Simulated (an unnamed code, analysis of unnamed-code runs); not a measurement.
**Formation energy and levels of the vacancy V_H (site 1) in BeH2 (Ibam)**

Aim: at which Fermi levels does V_H (site 1) in BeH2 (Ibam) change its charge? The model is a cell of 216 host atoms with 1 H taken out.

Main program and level: unnamed code; place-levels on PBEsol runs: charge-transition levels and formation energies with image-charge correction and potential alignment at the atomic sites.

## (1) Set-up

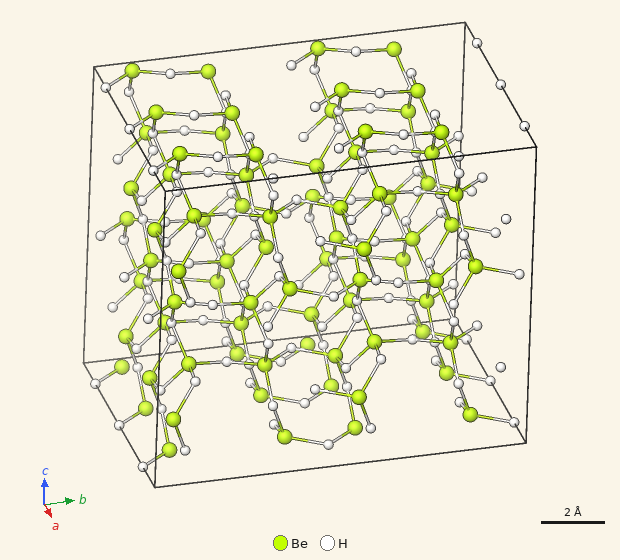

The starting structure, seen slightly off an axis (beryllium green, hydrogen white). Bonds to atoms that aren't drawn are left out. Some periodic images of atoms are drawn too.

The cell holds 215 atoms: 72 Be and 143 H. Its edges and angles: a = 11.980 Å, b = 12.225 Å, c = 12.225 Å, α = 76.1°, β = 70.9°, γ = 70.9°. It derives from BeH2 (space group Ibam). Nearest the centre at fractional (0.610, 0.532, 0.378): Be75 at 1.43 Å, Be109 at 1.44 Å, H116 at 2.13 Å, H100 at 2.32 Å, H156 at 2.33 Å, H84 at 2.38 Å, H125 at 2.41 Å, H123 at 2.48 Å.

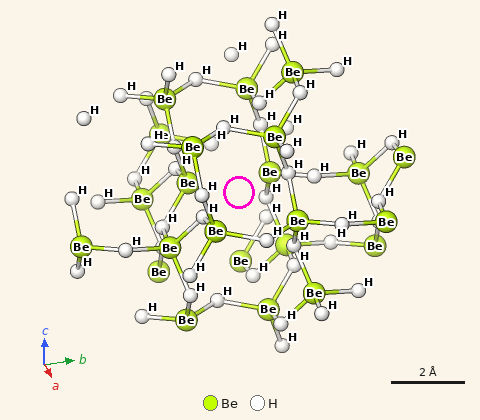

The atoms within 5 Å of the centre. A ring marks the centre wherever it is empty. Bonds to atoms that aren't drawn are left out.

The host's dielectric constants go in as inputs: (3.63, 3.74, 3.59) for the electrons alone, (4.37, 5.16, 5.26) with the ions, from a response run on this crystal (DFPT, PBEsol) at that run's own cell.

The cell's shortest repeat is 12.0 Å.

## (2) The runs of each charge state

Levels follow from differences of total energies between charge states, each relaxed by itself.

Each atom starts 0.03 Å or so off its site in a random direction. Forces are taken at the zone centre alone. The cell holds 1 electron fewer than the neutral one, with a uniform background that keeps it neutral on the whole.

The sampling was tested on the host first: at the k-points planned (1x1x1 Gamma-centred) its energy lies 0.003 eV an atom from the dense-mesh value, under the bound of 0.02 eV set for this test; that bounds the host's error, not the defect's.

One state's input; the others differ in charge, spin, start and seed, and in occupations where the table says so.

qp1.relax_smeared/input.yaml

```yaml
crystal:
  lattice:
    - [3.99332615, 0.0, 0.0]
    - [1.99666308, -4.37867977, 3.76888608]
    - [1.99666308, -4.37867977, -3.76888608]
  atoms:
    - { symbol: Be, position: [0.5, 0.25, 0.75] }
    - { symbol: Be, position: [0.5, 0.75, 0.25] }
    - { symbol: Be, position: [0.78681877, 0.8319065, 0.8319065] }
    - { symbol: Be, position: [0.54936823, 0.3319065, 0.3319065] }
    - { symbol: Be, position: [0.45063177, 0.6680935, 0.6680935] }
    - { symbol: Be, position: [0.21318123, 0.1680935, 0.1680935] }
    - { symbol: H, position: [0.65108562, 0.74354603, 0.43555533] }
    - { symbol: H, position: [0.65108562, 0.43555533, 0.74354603] }
    - { symbol: H, position: [0.16981302, 0.93555533, 0.24354603] }
    - { symbol: H, position: [0.83018698, 0.75645397, 0.06444467] }
    - { symbol: H, position: [0.92138069, 0.31972914, 0.31972914] }
    - { symbol: H, position: [0.43916103, 0.81972914, 0.81972914] }
    - { symbol: H, position: [0.07861931, 0.68027086, 0.68027086] }
    - { symbol: H, position: [0.56083897, 0.18027086, 0.18027086] }
    - { symbol: H, position: [0.16981302, 0.24354603, 0.93555533] }
    - { symbol: H, position: [0.83018698, 0.06444467, 0.75645397] }
    - { symbol: H, position: [0.34891438, 0.56444467, 0.25645397] }
    - { symbol: H, position: [0.34891438, 0.25645397, 0.56444467] }
  supercell: [3, 2, 2]
  defects: [{ vacancy: 123 }]
total_charge: 1
basis:
  ecutwfc: 420
  xc_grid: 2
hamiltonian:
  xc: pbesol
kpoints:
  mp_grid: { grid: [1, 1, 1] }
scf:
  occupations: { method: fermi_dirac, width: 0.01 }
  max_iter: 100
output:
  forces: true
  charged_corrections: { epsilon: [3.63, 3.74, 3.59], static_epsilon: [4.37, 5.16, 5.26] }
relax:
  f_tol: 0.01
  max_steps: 80
  random_displacement: { amplitude: 0.03, seed: 7 }
checkpoint:
  write: "../qp1.relax_smeared.run"
  compress: false
  write_wavefunctions: true
  write_every: 100000
```

On the command line:

```bash
dft run input.yaml --threads 4 --pin off --max-ram 7536MiB --backend cpu --events-out ev --progress --plain --runs-dir out
```

The run of this state that the levels use, under PBEsol:

qp1.point/input.yaml

```yaml
crystal:
  checkpoint: "../qp1.relax_smeared.run"
  host: checkpoint
total_charge: 1
basis:
  ecutwfc: 420
  xc_grid: 2
hamiltonian:
  xc: pbesol
kpoints:
  mp_grid: { grid: [1, 1, 1] }
scf:
  occupations: { method: fermi_dirac, width: 0.01 }
  max_iter: 100
output:
  forces: true
  eigenvalues: true
  charged_corrections:
    epsilon: [3.63, 3.74, 3.59]
    static_epsilon: [4.37, 5.16, 5.26]
    defect_position: [0.610062, 0.532222, 0.378227]
  eigenstates: { localisation: true }
  populations: true
  band_densities: [{ bands: [v1, v1] }, { bands: [c1, c1] }]
  write_density: true
  write_potential: true
  volumetric_format: npy
  elf: true
checkpoint:
  read: "../qp1.relax_smeared.run"
  write: "../qp1.point.run"
  compress: false
  write_wavefunctions: false
  write_every: 100000
```

Relaxations under PBEsol at the zone centre alone; times on 4 threads of Intel Xeon Platinum 8488C (Sapphire Rapids), shared host:

```
charge  moment (μB)  occupations    outcome  steps  largest displacement against the far atoms (Å)  time
    +1            0  fermi-dirac  converged     12                                            0.90  96 s
     0            1  fermi-dirac  converged      6                                            0.22  97 s
```

Single points under PBEsol at the zone centre alone; times on 4 threads of Intel Xeon Platinum 8488C (Sapphire Rapids), shared host:

```csv
charge,moment (μB),occupations,outcome,time
+1,0,fermi-dirac,converged,8.1 s
0,1,fermi-dirac,converged,30 s
```

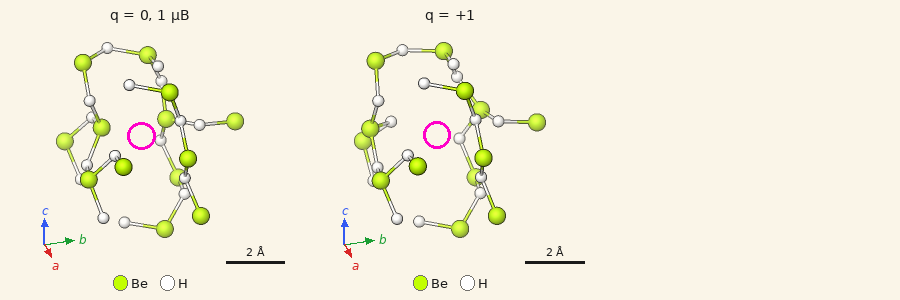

The structures near the centre after relaxation with PBEsol, by charge. A ring marks the centre wherever it is empty.

Distances (Å) from the ideal centre to the nearest atoms after relaxation with PBEsol:

```
charge  moment (μB)       1.       2.       3.       4.      5.      6.
     0            1  Be 1.43  Be 1.49   H 2.07   H 2.16  H 2.33  H 2.37
    +1            0   H 2.18   H 2.22  Be 2.31  Be 2.32  H 2.33  H 2.38
```

## (3) place-levels, PBEsol

A charged cell interacts with its images and the background, and its potential has another zero than the host's. place-levels removes the first by a point-charge model, screened by the static dielectric constant since the ions have relaxed around the charge, and the second by comparing potentials at atoms far from the defect.

The host is a run of the defect-free crystal in the same cutoffs, grids and k-points, so that basis and sampling errors cancel in part in the differences. The host is run in a cell of 18 atoms on a matching mesh. Its band edges are searched through the zone by a band path, so the gap is smaller than, or equal to, that on the mesh. Chemical potentials are energies per atom of H (H2 molecule), run with the same functional and cutoff.

levels.point.yaml

```yaml
host:
  run: host.point.run
states: [qp1.point.run, q0_M1.point.run]
geometry_from:
  qp1.point.run: qp1.relax_smeared.run
  q0_M1.point.run: q0_M1.relax_smeared.run
  host.point.run: host.relax.run
chemical_potentials:
  H:
    energy: -15.609288
    dataset: "<sha256 of the dataset>"
epsilon: [3.63, 3.74, 3.59]
static_epsilon: [4.37, 5.16, 5.26]
vertical:
  - { from: qp1.point.run, to: qp1.point_neutral.run }
```

On the command line:

```bash
dft place-levels levels.point.yaml -- --threads 4 --pin off --max-ram 7536MiB
```

Numbers of over 12 decimals in the logs are rounded to 6 here.

Log:

```text
[... repeated set-up lines and file paths are left out, and long positions are rounded to six places ...]
(+1/0) 3.130 eV above the valence edge, 1.747 eV under the conduction edge
formation energy of charge +1: -1.332 eV with the Fermi level at the valence edge
formation energy of charge 0: +1.797 eV with the Fermi level at the valence edge
vertical +1 to 0: no energy, since no alignment is typed
  the change from vertical[0].from (qp1.point.run) to vertical[0].to (qp1.point_neutral.run): by its potential at epsilon [3.63, 3.74, 3.59] it stands at 0.506 0.360 0.388, with an rms radius of about 4.9 Å (1.8 4.3 1.3 Å across the planes of the cell's [...]
  edges by pbesol, gap 4.877 eV; the host is sampled to repeats of 11.98 Å
  the defect's cells are sampled to repeats of 11.98 Å, like sampling
  charge +1: -8750.5233 eV with its correction of +0.304 eV, at epsilon [4.37, 5.16, 5.26], aligned at sites: -0.0565 eV, mean over 33 atomic sites at or beyond 5.99 Å from the defect at [0.6101, 0.5322, 0.3782], with -0.001433 for the charge's moments and [...]
  charge 0: +0.000 eV for its dipole among its images, +0.000 omitted
  of states[0] (qp1.point.run): it parts from the run at its places by a charge that spreads by about 4.3 Å along one vector (2 Å or more is wide), by its potential at epsilon [3.63, 3.74, 3.59], taken for that of held ions (one typed too small widens it), [...]
  of states[1] (q0_M1.point.run): its only k-point is the zone centre, where a defect's energies can be off by tenths of an eV or more: see "From the zone centre to a mesh" in the quickstart; stability_check_not_made
  of vertical[0].from (qp1.point.run): its only k-point is the zone centre, where a defect's energies can be off by tenths of an eV or more: see "From the zone centre to a mesh" in the quickstart; [...]
  vertical[0].to (qp1.point_neutral.run): levels filled in part (TS 0.005 eV): its energy is of no whole electron's
  of vertical[0].to (qp1.point_neutral.run): its only k-point is the zone centre, where a defect's energies can be off by tenths of an eV or more: see "From the zone centre to a mesh" in the quickstart
```

Wall time 0.38 s (4 threads of Intel Xeon Platinum 8488C (Sapphire Rapids), shared host).

Levels between the charges placed, in eV above the valence top:

```csv
,gap (eV),(+1/0)
PBEsol,4.88,3.13
```

Corrections by state:

| charge | moment (μB) | image terms and alignment (eV) | band filling (eV) | ε used | over the lowest of its charge, as the program ranks them, band filling apart (eV) |
| --- | --- | --- | --- | --- | --- |
| +1 | 0.0 | 0.304 | - | principal values (4.37, 5.16, 5.26) | 0.000 |
| 0 | 1.0 | 0.000 | - | - | 0.000 |

The charged structures listed were also run neutral, and place-levels reads from each pair, by the potential or the spins, how wide the charge is by which they differ; that can be the carrier of either run.

```
charge  rms radius (Å)  spread where it is widest against the cell (Å)  wide from (Å)  reading
    +1             4.9                                            4.32           1.98     wide
```

The neutral runs of these pairs need not share the spin of the lowest neutral state, and very wide values only mean spread over the cell.

From the program's caveats on the states, each cut to its opening words:

- charge +1: it parts from the run at its places by a charge that spreads by about 4.3 Å along one vector (2 Å or more is wide), by its potential at epsilon [3.63, 3.74, [...]
- charge +1, 0 (1 μB): its only k-point is the zone centre, where a defect's energies can be off by tenths of an eV or more
- charge 0 (1 μB): flagged: stability check not made

The host's formation energy from the elements is -0.062 eV per atom; it sets how far the chemical potentials can move.

Limit set by the element alone; other compounds of these elements are not counted. Chemical potentials from the elements' reference states: Be 0.00 eV, H -0.09 eV. Formation energies (Be-rich), with the Fermi level at the valence top and at the conduction bottom (gap 4.88 eV):

```csv
charge,at valence top (eV),at conduction bottom (eV),correction included (eV)
+1,-1.42,3.45,0.30
0,1.71,1.71,0.00
```

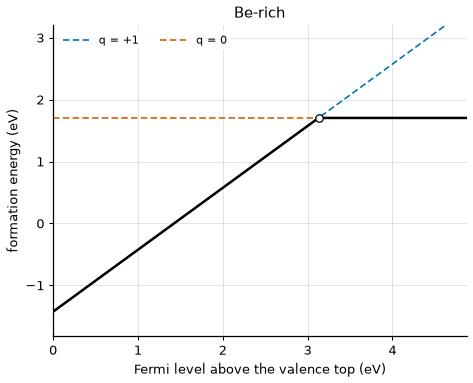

Formation energy against Fermi level; the thick line follows the lowest charge state and circles mark the transition levels.

Limit set by the element alone; other compounds of these elements are not counted. Chemical potentials from the elements' reference states: H 0.00 eV, Be -0.18 eV. Formation energy by charge state (H-rich; gap 4.88 eV):

```
charge  at valence top (eV)  at conduction bottom (eV)  correction included (eV)
    +1                -1.33                       3.54                      0.30
     0                 1.80                       1.80                      0.00
```

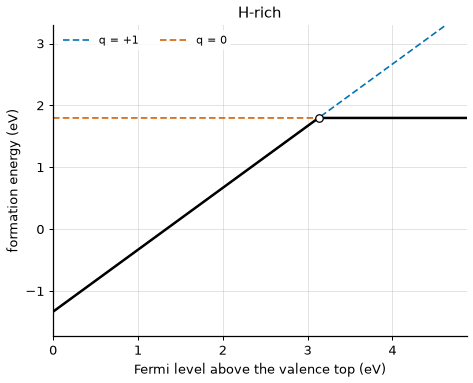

Formation energy against Fermi level; the thick line follows the lowest charge state and circles mark the transition levels.

Charge transition levels, in eV, zero at the valence-band top of the host:

```csv
,conduction bottom,valence top
V_H1,4.88,0.00
```

|  | level | energy (eV) |
| --- | --- | --- |
| V_H1 | (+1/0) | 3.13 |

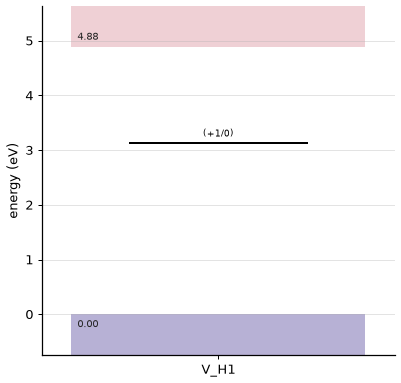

Charge transition levels. Shaded: valence and conduction bands.

## (4) Summary of results

```yaml
gap_of_the_host: 4.88 eV (PBEsol)
level_plus_1_over_0: 3.13 eV above the valence top
lowest_of_the_charges_placed_just_above_the_valence_top_0p02_ev: +1
lowest_of_the_charges_placed_just_below_the_conduction_bottom_0p02_ev: 0
lowest_formation_energy_at_mid_gap_of_the_charges_run_be_rich: 1.01 eV
lowest_formation_energy_at_mid_gap_of_the_charges_run_h_rich: 1.11 eV
```

In words: Of the charges placed (0 and +1), the lowest changes at 3.13 eV (+1/0) above the valence top, in a gap of 4.88 eV. Charges above +1 and below 0 were not placed, so these runs say nothing of levels that involve them. States placed: +1 at 0 μB; 0 at 1 μB. Other spin states or structures, where not listed, weren't placed. Keep in mind: PBEsol makes the gap too small and tends to spread out bound carriers.

[Logs are printed without paths, hosts, clocks, repeated set-up lines and the standing remarks that a program may print on its own settings, such as how far it seeks lower states.]

[Hosts, paths, dates, database ids (printed as entryN), source tags and the programs' standing remarks are cut or masked in the printed files.]

[Where a table of states has a column of steps, it counts the stored structures, which are thinned; the runs took as many ionic steps or more.]

[A defect's name tells the site on which it was built; relaxed atoms can leave that site.]

[For some hosts the program warned that the k-mesh of the response run may be too coarse for force constants and the static dielectric constant; such warnings are not shown here.]
